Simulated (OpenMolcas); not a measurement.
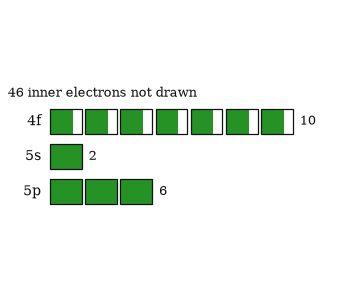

The outer shells of the leading configuration of the lowest level: a box for each of the 2l + 1 orbitals, shaded by the share of the shell that is filled, with the electron count at the right.

## Dy²⁺: multiconfigurational calculation (part 1 of 2)

- system: Dy²⁺, among 4 point charges of −0.5 e at 2.86 Å, tetrahedron (Td), whose field is part of the energies.
- method: state-averaged CASSCF, active space 10 electrons in the shell 4f, basis ANO-RCC-VDZP, DKH2 scalar Hamiltonian, spin-orbit coupling by RASSI with atomic mean-field integrals (OpenMolcas)

### Input
```
&GATEWAY
Coord
1

Dy 0.0 0.0 0.0
Basis=ANO-RCC-VDZP
Group=NoSym
NoMove
AngMom=0.0 0.0 0.0
AMFI
XField
4 Angstrom 0
1.651222 1.651222 1.651222 -0.500000
1.651222 -1.651222 -1.651222 -0.500000
-1.651222 1.651222 -1.651222 -0.500000
-1.651222 -1.651222 1.651222 -0.500000
&SEWARD
&RASSCF
FileOrb=start.orb
Symmetry=1
Spin=5
nActEl=10 0 0
Inactive=27
Ras2=7
CIRoot=35 35 1
SDav=35
CIMx=300
Iter=120 100
PrWF=0.3
OrbListing=Nothing
MaxOrb=0
>>> COPY $Project.JobIph JOB001
&RASSCF
FileOrb=start.orb
Symmetry=1
Spin=3
nActEl=10 0 0
Inactive=27
Ras2=7
CIRoot=162 162 1
SDav=210
CIMx=300
Iter=120 100
PrWF=0.3
OrbListing=Nothing
MaxOrb=0
CIOnly
>>> COPY $Project.JobIph JOB002
&RASSCF
FileOrb=start.orb
Symmetry=1
Spin=1
nActEl=10 0 0
Inactive=27
Ras2=7
CIRoot=162 162 1
SDav=196
CIMx=300
Iter=120 100
PrWF=0.3
OrbListing=Nothing
MaxOrb=0
CIOnly
>>> COPY $Project.JobIph JOB003
&RASSI
NrOfJobIphs=3 32 106 31
1 2 3 4 5 6 7 8 9 10 11 12 13 14 15 16 17 18 19 20 21 22 23 24 25 26 27
28 29 30 31 32
1 2 3 4 5 6 7 8 9 10 11 12 13 14 15 16 17 18 19 20 21 22 23 24 25 26 27
28 29 30 31 32 33 34 35 36 37 38 39 40 41 42 43 44 45 46 47 48 49 50 51
52 53 54 55 56 57 58 59 60 61 62 63 64 65 66 67 68 69 70 71 72 73 74 75
76 77 78 79 80 81 82 83 84 85 86 87 88 89 90 91 92 93 94 95 96 97 98 99
100 101 102 103 104 105 106
1 2 3 4 5 6 7 8 9 10 11 12 13 14 15 16 17 18 19 20 21 22 23 24 25 26 27
28 29 30 31
IphNames
JOB001
JOB002
JOB003
EJob
SpinOrbit
DIPRint=1.0
SOCoupling=1000.0
Subsets=2
Property=9
'ANGMOM' 1 'ANGMOM' 2 'ANGMOM' 3 'MLTPL  1' 1 'MLTPL  1' 2 'MLTPL  1' 3
'AMFI' 1 'AMFI' 2 'AMFI' 3
SOProperty=3
'ANGMOM' 1 'ANGMOM' 2 'ANGMOM' 3
```

The file start.orb holds starting orbitals from an earlier step. A driver script formed the levels outside the program, from RASSI's spin-orbit matrix and the active-space energies, averaged over the components of each term or state.

Hardware: 1 thread of Arm Neoverse V2, 240 GiB of memory available, shared host.

Command:
```bash
OMP_NUM_THREADS=1 MOLCAS_MEM=2252 MOLCAS_PROJECT=a pymolcas a.inp > a.log  # once for each step of the input, in one work folder
```

### The program's output (extracts)
```
--- SEWARD ---
Basis set label: DY.ANO-RCC...7S6P4D2F1G.

      Electronic valence basis set:
      ------------------
      Associated Effective Charge  66.000000 au
      Associated Actual Charge     66.000000 au
      Nuclear Model: Point charge

      Shell  nPrim  nBasis  Cartesian Spherical Contaminant
         s      25       7        X
         p      22       6        X
         d      15       4                 X
         f      11       2                 X
         g       4       1                 X
                  Relativistic Douglas-Kroll-Hess integrals:
                    - DKH order of Hamiltonian: 2
                    - DKH order of Properties : 0
                  Atomic mean-field integrals
--- RASSCF ---
Wave function specifications:
      -----------------------------

      Number of closed shell electrons          54
      Number of electrons in active shells      10
      Max number of holes in RAS1 space          0
      Max nr of electrons in RAS3 space          0
      Number of inactive orbitals               27
      Number of active orbitals                  7
      Number of secondary orbitals              34
      Spin quantum number                      2.0
      State symmetry                             1
Orbital specifications:
      -----------------------

      Symmetry species                           1
                                                 a
      Frozen orbitals                            0
      Inactive orbitals                         27
      Active orbitals                            7
      RAS1 orbitals                              0
      RAS2 orbitals                              7
      RAS3 orbitals                              0
      Secondary orbitals                        34
      Deleted orbitals                           0
      Number of basis functions                 68
      Number of CSFs                            35
      Number of root(s) required                35
      Iter CI   SX   CI       RASSCF       Energy    max ROT     max BLB   max BLB  Level Ln srch  Step   QN
          iter iter root      energy       change     param      element    value   shift minimum  type update
 Nr of preliminary CI iterations:   1
      Total energies have been shifted. Add               -12000.00 au
        1   1    9    0  -146.42232834    0.00E+00  -2.66E-02   31  56 1 -1.10E-01*  0.35   0.00    SX    NO
        2   1    8    0  -146.42430425   -1.98E-03* -2.72E-02   29  54 1  1.09E-01*  0.16   0.00    SX    NO
        3   1    9    0  -146.42032849    3.98E-03* -3.01E-02   31  56 1 -1.25E-01*  0.37   0.00    SX    NO
        4   1    8    0  -146.41886715    1.46E-03*  3.28E-02   33  58 1  1.31E-01*  0.15   0.00    SX    NO
        5   1    9    0  -146.41290220    5.96E-03* -2.17E-02   31  56 1 -1.48E-01*  0.39   0.46    SX   YES
        6   1    8    0  -146.43673026   -2.38E-02*  4.30E-03   33  58 1  3.50E-02*  0.23   0.81    QN   YES
        7   1    7    0  -146.43813700   -1.41E-03* -2.59E-04   31  56 1 -2.08E-03*  0.26   0.95    QN   YES
        8   1    6    0  -146.43814266   -5.66E-06*  1.71E-04   31  43 1 -1.53E-04*  0.26   1.07    QN   YES
        9   1    6    0  -146.43814284   -1.85E-07*  1.27E-04   31  43 1 -9.24E-05   0.26   1.74    LS   YES
       10   1    6    0  -146.43814288   -4.07E-08* -7.59E-05   33  58 1  1.09E-04*  0.26   1.00    QN   YES
       11   1    5    0  -146.43814292   -3.66E-08* -5.15E-05   27  39 1  4.20E-05   0.26   1.55    QN   YES
       12   1    4    0  -146.43814293   -6.70E-09   6.28E-06   27  42 1  6.18E-06   0.26   1.05    QN   YES
      Convergence after 12 iterations
       13   1    4    0  -146.43814293   -1.78E-10   6.28E-06   29  36 1  3.08E-06   0.26   1.05    QN   YES
      Natural orbitals and occupation numbers for root  1
      sym 1:   1.496077   1.207220   1.434850   1.496077   1.434849   1.434849   1.496077
      Natural orbitals and occupation numbers for root  2
      sym 1:   1.044881   1.805594   1.543620   1.188405   1.648735   1.340080   1.428685
      Natural orbitals and occupation numbers for root  3
      sym 1:   1.183329   1.049616   1.535799   1.812712   1.636385   1.427490   1.354670
::    RASSCF root number  1 Total energy: -12146.51295172
::    RASSCF root number  2 Total energy: -12146.51294023
::    RASSCF root number  3 Total energy: -12146.51294023
::    RASSCF root number  4 Total energy: -12146.51294023
::    RASSCF root number  5 Total energy: -12146.51292664
::    RASSCF root number  6 Total energy: -12146.51292664
::    RASSCF root number  7 Total energy: -12146.51292664
::    RASSCF root number  8 Total energy: -12146.51290431
::    RASSCF root number  9 Total energy: -12146.51286554
::    RASSCF root number 10 Total energy: -12146.51286554
::    RASSCF root number 11 Total energy: -12146.51286554
::    RASSCF root number 12 Total energy: -12146.51285968
::    RASSCF root number 13 Total energy: -12146.51285968
::    RASSCF root number 14 Total energy: -12146.43821346
::    RASSCF root number 15 Total energy: -12146.43814902
::    RASSCF root number 16 Total energy: -12146.43814902
::    RASSCF root number 17 Total energy: -12146.43814902
::    RASSCF root number 18 Total energy: -12146.43814313
::    RASSCF root number 19 Total energy: -12146.43811349
::    RASSCF root number 20 Total energy: -12146.43811349
::    RASSCF root number 21 Total energy: -12146.43811349
::    RASSCF root number 22 Total energy: -12146.39551151
::    RASSCF root number 23 Total energy: -12146.39547360
::    RASSCF root number 24 Total energy: -12146.39547360
::    RASSCF root number 25 Total energy: -12146.39547360
::    RASSCF root number 26 Total energy: -12146.39544654
::    RASSCF root number 27 Total energy: -12146.39544654
::    RASSCF root number 28 Total energy: -12146.39532215
::    RASSCF root number 29 Total energy: -12146.39532215
::    RASSCF root number 30 Total energy: -12146.39532215
--- RASSCF ---
Wave function specifications:
      -----------------------------

      Number of closed shell electrons          54
      Number of electrons in active shells      10
      Max number of holes in RAS1 space          0
      Max nr of electrons in RAS3 space          0
      Number of inactive orbitals               27
      Number of active orbitals                  7
      Number of secondary orbitals              34
      Spin quantum number                      1.0
      State symmetry                             1
Orbital specifications:
      -----------------------

      Symmetry species                           1
                                                 a
      Frozen orbitals                            0
      Inactive orbitals                         27
      Active orbitals                            7
      RAS1 orbitals                              0
      RAS2 orbitals                              7
      RAS3 orbitals                              0
      Secondary orbitals                        34
      Deleted orbitals                           0
      Number of basis functions                 68
      Number of CSFs                           210
      Number of root(s) required               162
      Iter CI   SX   CI       RASSCF       Energy    max ROT     max BLB   max BLB  Level Ln srch  Step   QN
          iter iter root      energy       change     param      element    value   shift minimum  type update
 Nr of preliminary CI iterations:   1
        1   1    0    0-12146.33693890    0.00E+00   0.00E+00   31  56 1 -8.86E-03*  0.00   0.00    SX    NO
      Natural orbitals and occupation numbers for root  1
      sym 1:   1.438045   1.426863   1.435690   1.441085   1.415306   1.438548   1.404463
      Natural orbitals and occupation numbers for root  2
      sym 1:   1.436021   1.426856   1.438195   1.404397   1.441265   1.414547   1.438718
      Natural orbitals and occupation numbers for root  3
      sym 1:   1.405584   1.420006   1.427913   1.435118   1.434466   1.438689   1.438224
::    RASSCF root number  1 Total energy: -12146.42423845
::    RASSCF root number  2 Total energy: -12146.42423845
::    RASSCF root number  3 Total energy: -12146.42423845
::    RASSCF root number  4 Total energy: -12146.42423601
::    RASSCF root number  5 Total energy: -12146.42423601
::    RASSCF root number  6 Total energy: -12146.42423433
::    RASSCF root number  7 Total energy: -12146.42423433
::    RASSCF root number  8 Total energy: -12146.42423433
::    RASSCF root number  9 Total energy: -12146.42423108
::    RASSCF root number 10 Total energy: -12146.42422341
::    RASSCF root number 11 Total energy: -12146.42422341
::    RASSCF root number 12 Total energy: -12146.42422341
::    RASSCF root number 13 Total energy: -12146.42422229
::    RASSCF root number 14 Total energy: -12146.42422229
::    RASSCF root number 15 Total energy: -12146.42422229
::    RASSCF root number 16 Total energy: -12146.39950004
::    RASSCF root number 17 Total energy: -12146.39950004
::    RASSCF root number 18 Total energy: -12146.39950004
::    RASSCF root number 19 Total energy: -12146.39949073
::    RASSCF root number 20 Total energy: -12146.39949073
::    RASSCF root number 21 Total energy: -12146.39945164
::    RASSCF root number 22 Total energy: -12146.39945164
::    RASSCF root number 23 Total energy: -12146.39945164
::    RASSCF root number 24 Total energy: -12146.39942787
::    RASSCF root number 25 Total energy: -12146.39942787
::    RASSCF root number 26 Total energy: -12146.39942787
::    RASSCF root number 27 Total energy: -12146.38999044
::    RASSCF root number 28 Total energy: -12146.38999044
::    RASSCF root number 29 Total energy: -12146.38998365
::    RASSCF root number 30 Total energy: -12146.38998365
--- RASSCF ---
Wave function specifications:
      -----------------------------

      Number of closed shell electrons          54
      Number of electrons in active shells      10
      Max number of holes in RAS1 space          0
      Max nr of electrons in RAS3 space          0
      Number of inactive orbitals               27
      Number of active orbitals                  7
      Number of secondary orbitals              34
      Spin quantum number                      0.0
      State symmetry                             1
Orbital specifications:
      -----------------------

      Symmetry species                           1
                                                 a
      Frozen orbitals                            0
      Inactive orbitals                         27
      Active orbitals                            7
      RAS1 orbitals                              0
      RAS2 orbitals                              7
      RAS3 orbitals                              0
      Secondary orbitals                        34
      Deleted orbitals                           0
      Number of basis functions                 68
      Number of CSFs                           196
      Number of root(s) required               162
      Iter CI   SX   CI       RASSCF       Energy    max ROT     max BLB   max BLB  Level Ln srch  Step   QN
          iter iter root      energy       change     param      element    value   shift minimum  type update
 Nr of preliminary CI iterations:   1
        1   1    0    0-12146.26179201    0.00E+00   0.00E+00   31  56 1 -1.50E-02*  0.00   0.00    SX    NO
      Natural orbitals and occupation numbers for root  1
      sym 1:   1.418375   1.360205   1.461557   1.418374   1.461557   1.461557   1.418375
      Natural orbitals and occupation numbers for root  2
      sym 1:   1.109384   1.304987   1.795586   1.281856   1.586203   1.626534   1.295450
      Natural orbitals and occupation numbers for root  3
      sym 1:   1.281437   1.109394   1.795002   1.295637   1.585161   1.628289   1.305079
::    RASSCF root number  1 Total energy: -12146.36999056
::    RASSCF root number  2 Total energy: -12146.36998829
::    RASSCF root number  3 Total energy: -12146.36998829
::    RASSCF root number  4 Total energy: -12146.36998829
::    RASSCF root number  5 Total energy: -12146.36998828
::    RASSCF root number  6 Total energy: -12146.36998828
::    RASSCF root number  7 Total energy: -12146.36998828
::    RASSCF root number  8 Total energy: -12146.36998629
::    RASSCF root number  9 Total energy: -12146.36998629
::    RASSCF root number 10 Total energy: -12146.36996050
::    RASSCF root number 11 Total energy: -12146.36996050
::    RASSCF root number 12 Total energy: -12146.36996050
::    RASSCF root number 13 Total energy: -12146.36996033
::    RASSCF root number 14 Total energy: -12146.36996033
::    RASSCF root number 15 Total energy: -12146.36996033
::    RASSCF root number 16 Total energy: -12146.36995954
::    RASSCF root number 17 Total energy: -12146.36995954
::    RASSCF root number 18 Total energy: -12146.35380718
::    RASSCF root number 19 Total energy: -12146.35380718
::    RASSCF root number 20 Total energy: -12146.35372060
::    RASSCF root number 21 Total energy: -12146.35372060
::    RASSCF root number 22 Total energy: -12146.35372060
::    RASSCF root number 23 Total energy: -12146.34138602
::    RASSCF root number 24 Total energy: -12146.34138602
::    RASSCF root number 25 Total energy: -12146.34138602
::    RASSCF root number 26 Total energy: -12146.34128282
::    RASSCF root number 27 Total energy: -12146.34128282
::    RASSCF root number 28 Total energy: -12146.34125597
::    RASSCF root number 29 Total energy: -12146.34125597
::    RASSCF root number 30 Total energy: -12146.34125597
```

(Continued in part 2.) Outcome of the run: converged.

The OpenMolcas run behind this took 69 s of wall time on one thread of Arm Neoverse V2. The machine was shared with other jobs.
